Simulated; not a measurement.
# LiNbO₃: reflectivity and absorption

LiNbO₃ (space group R3c, No. 161), with a = 5.152 Å and c = 13.869 Å. The run used PBE, for independent particles, on a mesh of 6 × 6 × 6 k-points with the bands interpolated in between, with Gaussian lines of 0.17 eV full width. The curves follow from the dielectric function for the field along the optic axis.

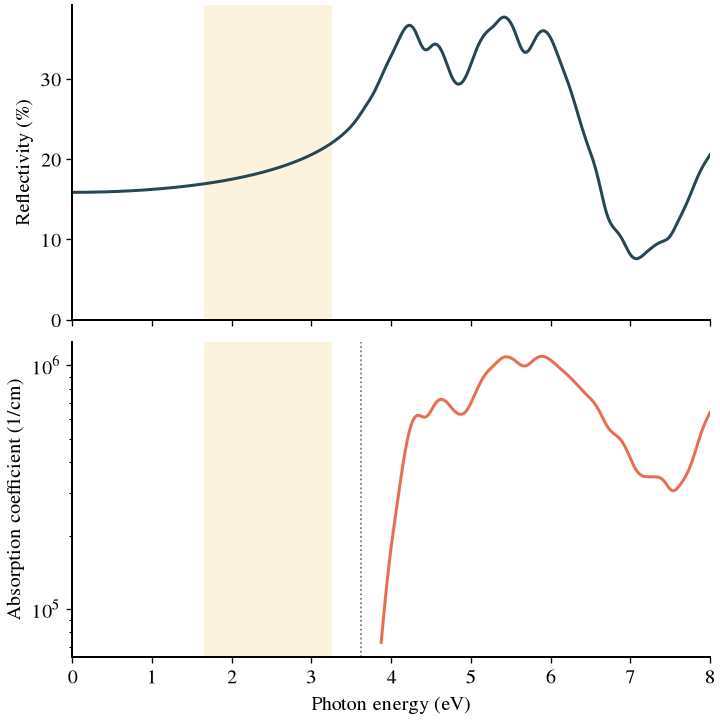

At normal incidence a surface in air reflects 17.5 % of light of 2.0 eV. The dotted line marks the smallest vertical gap, 3.62 eV. The absorption curve is drawn from 3.9 eV on, since nearer the gap the width of the lines shapes it. At 5.0 eV the coefficient is 700000 per cm, so the intensity falls to 1/e within 14.3 nm. Visible light is shaded. All of it lies below the calculated gap, so a perfect crystal would be colourless at this level.

Excitons are missing, so measured absorption is stronger near its onset. Local fields are left out too. Since PBE tends to underestimate gaps, a measured spectrum probably starts at higher energy, and what the run absorbs below the true gap is an error of the functional.

The run (SCF, optical response and bands, PBE, LiNbO3, 10 atoms, k-mesh 5×5×5, cutoff 420 eV, dense mesh 6×6×6) took 40 s on 4 threads of Arm Neoverse V2, shared host.
